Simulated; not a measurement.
# Rb₂In₃ seen along its three axes

Rb₂In₃ in the tetragonal space group I4/mmm; a = 6.911 Å and c = 15.941 Å. This is the relaxed structure, by r²SCAN.

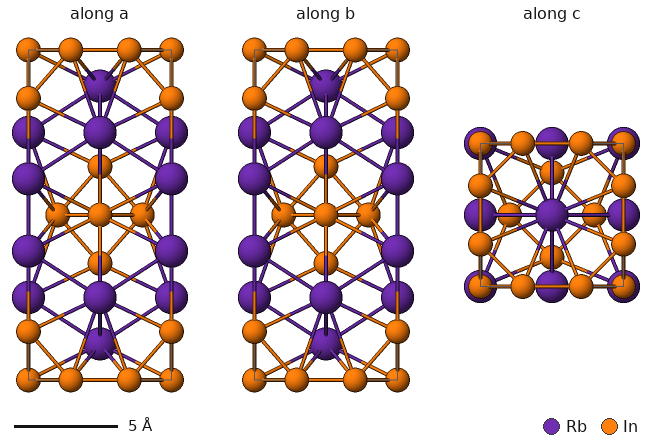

Down c the outline of the cell is a square, 6.91 Å on a side. The other two views show the cell's height c = 15.94 Å.

Atoms that lie behind one another merge in such a view: the 48 balls drawn show at 29 places down a, 29 places down b and 21 places down c.

The run says nothing on whether this crystal structure is the stable one.

Cost of the run (cell relaxation, r2SCAN, Rb2In3, 10 atoms, k-mesh 8×8×8, cutoff 500 eV): 75 s of wall time on 4 threads of Intel Xeon 6975P-C (Granite Rapids), shared host.
